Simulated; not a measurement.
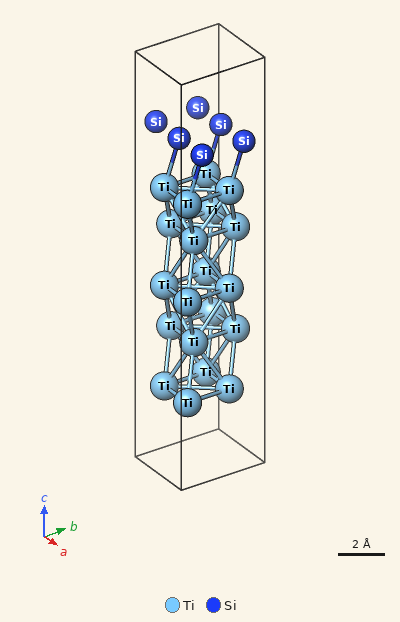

**Figure 1.** The starting structure (ball-and-stick view of the 2 × 2 repeat of the cell, with the vacuum cut short, seen slightly off an axis). An atom can appear more than once, as a periodic image. Near neighbours in the periodic cell (some may lie outside the picture): Ti has 9 Ti at 2.81 to 2.86 Å; Ti has 12 Ti at 2.68 to 2.86 Å; Ti has 1 Si at 2.52 Å and 9 Ti at 2.68 to 2.86 Å; Si has 1 Ti at 2.52 Å.

Ti5Si: geometry relaxation (part 1 of 2)

The run: geometry relaxation of Ti5Si (slab, 6 atoms in the cell). Method and program: DFT LDA, scalar-relativistic, plane waves, PAW, PAW set soft_1, no spin polarisation.

The structure derives from an entry of the Crystallography Open Database. The input holds or restrains some coordinates. Forces given for the steps count only the free coordinates.

**The program's output**
```
Warning: [file] the record states the generating functional pbe (its physics header spells it `PBE`), which answers neither for hamiltonian.xc's functional nor for the lda family's — results may be inconsistent (PPs are generated against a specific XC)
Warning: [file] the record states the generating functional pbe (its physics header spells it `PBE`), which answers neither for hamiltonian.xc's functional nor for the lda family's — results may be inconsistent (PPs are generated against a specific XC)
Engine: dft, x86_64-unknown-linux-gnu
Pseudopotentials: kind: paw
Pseudopotential: Ti, paw, valence charge 12, recommended cutoff 420 eV (normal), [file]
Pseudopotential: Si, paw, valence charge 4, recommended cutoff 420 eV (normal), [file]
Functional definition: SPW92
  exchange = slater_x
  correlation = pw_c
Crystal: 6 atoms, lattice volume = 173.989 Å³
Basis set: ecut = 420 eV, 3417 PW (Γ)
Bands: 39, of which v1, the nominal top of the filled ones, is band 32 counted from 1 (31 counted from 0)
Symmetry: 2 space group operations
Space group: Cm (ITA 8), of the structure as read, at distance tolerance 5.6e-5 Å
k-points: 25 of 81 (time reversal used)
Non-local potential: Ti, projectors of the file, l = 0: 3, l = 1: 2, l = 2: 3, l = 3: 1
Non-local potential: Si, projectors of the file, l = 0: 2, l = 1: 2, l = 2: 1
PAW form: soft (Blöchl's): semilocal exchange-correlation on the pseudo side does not see the compensation charge
PAW frozen core: Ti, regenerated for the run's functional, and the local potential with it (the file was generated under x = pbe(κ = 0.804, μ = 0.2195149727645171), c = pbe(β = 0.06672455060314922))
PAW frozen core: Si, regenerated for the run's functional, and the local potential with it (the file was generated under x = pbe(κ = 0.804, μ = 0.2195149727645171), c = pbe(β = 0.06672455060314922))
PAW one-centre angular grid: Ti, 590 points (default); XC on 64 Gauss nodes
PAW one-centre angular grid: Si, 110 points (default); XC on 64 Gauss nodes
Initial density: superposition of atomic densities (neutral atoms: chi_scale 0, normalization atom)
Initial wavefunctions: pseudopotential atomic-orbital guess
Functional: x = slater, c = lda
SCF iter   1: F=—  HF=-12863.246663 eV  |F-HF|=—  |Δ(HF+E_count)|=         —  Δρ=5.92e-2  dr2=1.37e2  ethr=3.10e-3  p=0.000 e·Å  D=3.19e-7 V/Å  ΔV_dip=-0.00 eV  dr2_dipole=7.58e-2  V_vac-E_F(+/−)=8.90/8.90 eV  ⟨swp⟩=9.8  Hψ=5132  notcnv=0
efield: sawtooth ramp at fractional position 0.8754 (placed from the atoms, in the widest stretch of the axis that holds none; the zero of the levels goes with the place), width 0.0400; the density the first Hamiltonian is built on has a dipole p = 0.000 e·Å; the dipole correction subtracts the counter field D = 3.19e-7 V/Å, which shifts the + side's vacuum level by -0.00 eV against the − side's; the planar-averaged density in the ramp window peaks in size at 9.6e-6 e/Å³
preconditioner: auto → LDOS  [metal: Δε(μ)=0.044 eV  Ē_g=3.081 eV  σ=0.100 eV  W_gap=0.24  n_scr=18 (ndim 8)  ℏωp=13.8 eV  f_vac=0.374  D(μ)=6.80/eV (n_scr^D=62)  β→1.0]
SCF iter   2: F=—  HF=-12869.936706 eV  |F-HF|=—  |Δ(HF+E_count)|=    6.69e0  Δρ=1.13e-1  dr2=5.85e2  ethr=3.10e-3  p=-0.055 e·Å  D=-5.76e-2 V/Å  ΔV_dip=1.41 eV  dr2_dipole=9.73e1  V_vac-E_F(+/−)=-0.09/-1.50 eV  ⟨swp⟩=11.4  Hψ=6885  notcnv=0  defer=20  recentre
SCF iter   3: F=—  HF=-12858.935934 eV  |F-HF|=—  |Δ(HF+E_count)|=    1.10e1  Δρ=2.90e-2  dr2=2.96e1  ethr=3.10e-3  p=0.005 e·Å  D=5.21e-3 V/Å  ΔV_dip=-0.13 eV  dr2_dipole=1.39e1  V_vac-E_F(+/−)=6.96/7.05 eV  ⟨swp⟩=12.1  Hψ=5752  notcnv=0  defer=27
SCF iter   4: F=—  HF=-12858.431978 eV  |F-HF|=—  |Δ(HF+E_count)|=   5.04e-1  Δρ=9.28e-3  dr2=2.95e0  ethr=3.10e-3  p=0.056 e·Å  D=5.82e-2 V/Å  ΔV_dip=-1.42 eV  dr2_dipole=1.43e0  V_vac-E_F(+/−)=7.28/8.68 eV  ⟨swp⟩=5.9  Hψ=2087  notcnv=0  defer=18
SCF iter   5: F=—  HF=-12858.324683 eV  |F-HF|=—  |Δ(HF+E_count)|=   1.07e-1  Δρ=5.69e-3  dr2=3.57e-1  ethr=3.10e-3  p=0.036 e·Å  D=3.76e-2 V/Å  ΔV_dip=-0.92 eV  dr2_dipole=9.02e-2  V_vac-E_F(+/−)=6.51/7.42 eV  ⟨swp⟩=1.8  Hψ=1106  notcnv=0  defer=17
SCF iter   6: F=—  HF=-12858.283054 eV  |F-HF|=—  |Δ(HF+E_count)|=   4.16e-2  Δρ=4.92e-3  dr2=4.50e-1  ethr=5.57e-4  p=-0.019 e·Å  D=-1.98e-2 V/Å  ΔV_dip=0.48 eV  dr2_dipole=3.77e-1  V_vac-E_F(+/−)=4.65/4.16 eV  ⟨swp⟩=3.4  Hψ=1602  notcnv=0  defer=19
SCF iter   7: F=—  HF=-12858.277498 eV  |F-HF|=—  |Δ(HF+E_count)|=   5.56e-3  Δρ=2.40e-3  dr2=1.81e-1  ethr=5.57e-4  p=-0.028 e·Å  D=-2.88e-2 V/Å  ΔV_dip=0.70 eV  dr2_dipole=1.40e-1  V_vac-E_F(+/−)=4.64/3.93 eV  ⟨swp⟩=2.2  Hψ=1099  notcnv=0  defer=17
SCF iter   8: F=—  HF=-12858.273534 eV  |F-HF|=—  |Δ(HF+E_count)|=   3.96e-3  Δρ=6.73e-4  dr2=7.92e-3  ethr=2.83e-4  p=-0.021 e·Å  D=-2.13e-2 V/Å  ΔV_dip=0.52 eV  dr2_dipole=3.85e-3  V_vac-E_F(+/−)=4.89/4.37 eV  ⟨swp⟩=1.6  Hψ=1051  notcnv=0  defer=16
SCF iter   9: F=—  HF=-12858.273215 eV  |F-HF|=—  |Δ(HF+E_count)|=   3.19e-4  Δρ=3.17e-4  dr2=2.67e-3  ethr=1.24e-5  p=-0.015 e·Å  D=-1.59e-2 V/Å  ΔV_dip=0.39 eV  dr2_dipole=2.06e-3  V_vac-E_F(+/−)=5.04/4.65 eV  ⟨swp⟩=2.4  Hψ=1313  notcnv=0  defer=16
SCF iter  10: F=—  HF=-12858.273230 eV  |F-HF|=—  |Δ(HF+E_count)|=   1.50e-5  Δρ=1.29e-4  dr2=3.90e-4  ethr=4.17e-6  p=-0.015 e·Å  D=-1.53e-2 V/Å  ΔV_dip=0.37 eV  dr2_dipole=2.65e-4  V_vac-E_F(+/−)=5.05/4.68 eV  ⟨swp⟩=1.6  Hψ=1008  notcnv=0  defer=15
SCF iter  11: F=—  HF=-12858.273234 eV  |F-HF|=—  |Δ(HF+E_count)|=   3.60e-6  Δρ=3.60e-5  dr2=2.05e-5  ethr=6.09e-7  p=-0.015 e·Å  D=-1.52e-2 V/Å  ΔV_dip=0.37 eV  dr2_dipole=1.72e-5  V_vac-E_F(+/−)=5.05/4.68 eV  ⟨swp⟩=2.0  Hψ=1089  notcnv=0  defer=15
SCF iter  12: F=-12858.273234 eV  HF=-12858.273234 eV  |F-HF|=5.16e-7  |Δ(HF+E_count)|=   6.56e-7  Δρ=1.24e-5  dr2=7.44e-7  ethr=2.44e-8  p=-0.015 e·Å  D=-1.52e-2 V/Å  ΔV_dip=0.37 eV  dr2_dipole=2.19e-7  V_vac-E_F(+/−)=5.05/4.68 eV  ⟨swp⟩=18.4  Hψ=5754  notcnv=0
WARN: efield: at this solve's end the planar-averaged density reaches 1.35e-5 e/Å³ inside the ramp window [0.8345, 0.9562] (bound 1e-5 e/Å³); the window's nearer edge stands 5.07 Å from this solve's nearest atom along the axis. Its work functions, free energy, forces, stress, dipole, levels and responses can be off, and this figure does not tell by how much. A short vacuum, a low `basis.ecutwfc` or `basis.ecutrho_ratio` and negative occupations (`scf.occupations.method`) can put density there. See the manual's quickstart, § The vacuum guard
SCF 1 converged in 12 iterations: F = -12858.273234 eV  dr2 = 7.44e-7
  greatest PAW one-centre occupation: 0.998 electrons in one spin orbital (limit 2), on the Ti atom at site 0 (counted from 0), in its partial waves of l = 0
relax step   1: F+E_penalty+E_count = -12858.27323371 eV  Δ(F+E_penalty+E_count) = +0.000e0 eV  max|allowed force component| = 7.801e-2 eV/Å  Δτ_max = 0.0000 Å  (12 SCF iters, dr2 threshold 1.56e-5 eV, accepted)
Initial density: handed on by an earlier stage of this run
Initial wavefunctions: those handed on with the density
iter 1 solved again at ethr=3.90e-5 eV; its pass at ethr=3.10e-3 eV (dr2=2.50e-2 eV) is discarded
SCF iter   1: F=—  HF=-12858.274256 eV  |F-HF|=—  |Δ(HF+E_count)|=         —  Δρ=9.10e-4  dr2=2.55e-2  ethr=3.90e-5  p=-0.015 e·Å  D=-1.52e-2 V/Å  ΔV_dip=0.37 eV  dr2_dipole=1.54e-2  V_vac-E_F(+/−)=5.06/4.69 eV  ⟨swp⟩=1.0  Hψ=2555  notcnv=0  defer=4
efield: sawtooth ramp at fractional position 0.8754 (handed on by an earlier solve), width 0.0400; the density the first Hamiltonian is built on has a dipole p = -0.015 e·Å; the dipole correction subtracts the counter field D = -1.52e-2 V/Å, which shifts the + side's vacuum level by +0.37 eV against the − side's; the planar-averaged density in the ramp window peaks in size at 1.3e-5 e/Å³
preconditioner: auto → LDOS  [metal: Δε(μ)=0.008 eV  Ē_g=2.890 eV  σ=0.100 eV  W_gap=0.05  n_scr=18 (ndim 8)  ℏωp=13.8 eV  f_vac=0.382  D(μ)=8.53/eV (n_scr^D=100)  β→1.0]
SCF iter   2: F=—  HF=-12858.273933 eV  |F-HF|=—  |Δ(HF+E_count)|=   3.23e-4  Δρ=3.46e-4  dr2=7.03e-4  ethr=3.90e-5  p=-0.015 e·Å  D=-1.51e-2 V/Å  ΔV_dip=0.37 eV  dr2_dipole=8.16e-5  V_vac-E_F(+/−)=5.05/4.68 eV  ⟨swp⟩=1.4  Hψ=966  notcnv=0  defer=4
SCF iter   3: F=—  HF=-12858.273889 eV  |F-HF|=—  |Δ(HF+E_count)|=   4.48e-5  Δρ=1.98e-4  dr2=2.22e-4  ethr=1.10e-6  p=-0.015 e·Å  D=-1.59e-2 V/Å  ΔV_dip=0.39 eV  dr2_dipole=6.85e-7  V_vac-E_F(+/−)=5.07/4.68 eV  ⟨swp⟩=2.8  Hψ=1594  notcnv=0  defer=4
SCF iter   4: F=—  HF=-12858.273853 eV  |F-HF|=—  |Δ(HF+E_count)|=   3.57e-5  Δρ=2.38e-5  dr2=3.17e-6  ethr=3.48e-7  p=-0.015 e·Å  D=-1.57e-2 V/Å  ΔV_dip=0.38 eV  dr2_dipole=3.57e-7  V_vac-E_F(+/−)=5.07/4.68 eV  ⟨swp⟩=2.0  Hψ=1247  notcnv=0  defer=4
SCF iter   5: F=—  HF=-12858.273854 eV  |F-HF|=—  |Δ(HF+E_count)|=   1.18e-6  Δρ=7.96e-6  dr2=4.30e-7  ethr=4.95e-9  p=-0.015 e·Å  D=-1.57e-2 V/Å  ΔV_dip=0.38 eV  dr2_dipole=5.63e-8  V_vac-E_F(+/−)=5.07/4.68 eV  ⟨swp⟩=3.1  Hψ=1619  notcnv=0  defer=4
SCF iter   6: F=-12858.273854 eV  HF=-12858.273854 eV  |F-HF|=1.67e-8  |Δ(HF+E_count)|=  8.31e-10  Δρ=2.49e-6  dr2=2.86e-8  ethr=1.56e-10  p=-0.015 e·Å  D=-1.57e-2 V/Å  ΔV_dip=0.38 eV  dr2_dipole=3.20e-10  V_vac-E_F(+/−)=5.07/4.68 eV  ⟨swp⟩=10.1  Hψ=4224  notcnv=0
WARN: efield: at this solve's end the planar-averaged density reaches 1.35e-5 e/Å³ inside the ramp window [0.8345, 0.9562] (bound 1e-5 e/Å³); the window's nearer edge stands 5.07 Å from this solve's nearest atom along the axis. Its work functions, free energy, forces, stress, dipole, levels and responses can be off, and this figure does not tell by how much. A short vacuum, a low `basis.ecutwfc` or `basis.ecutrho_ratio` and negative occupations (`scf.occupations.method`) can put density there. See the manual's quickstart, § The vacuum guard
SCF 2 converged in 6 iterations: F = -12858.273854 eV  dr2 = 2.86e-8
relax step   2: F+E_penalty+E_count = -12858.27385402 eV  Δ(F+E_penalty+E_count) = -6.203e-4 eV  max|allowed force component| = 3.097e-3 eV/Å  Δτ_max = 0.0151 Å  (6 SCF iters, accepted)
```

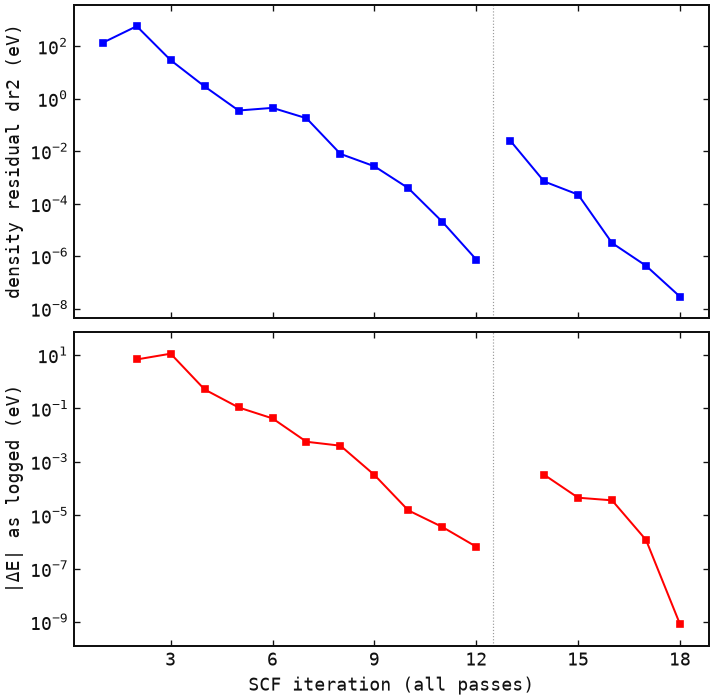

**Figure 2.** Convergence of the self-consistent field: density residual dr2 and size of the energy change against the SCF iteration. The dotted lines part the SCF passes of the relaxation: geometry steps, rejected trials and re-solves on a re-selected basis. The passes take 12 and 6 iterations.

The LDA relaxation behind this (6 atoms in its input) took 26 s of wall time on one thread of Intel Xeon 6975P-C (Granite Rapids), with a peak memory of 0.49 GiB. The command was `dft run input.yaml --threads 1 --pin off --max-ram 3072MiB --backend cpu --events-out ev --progress --plain --runs-dir out`. The host was shared with other jobs. The program was a development build.
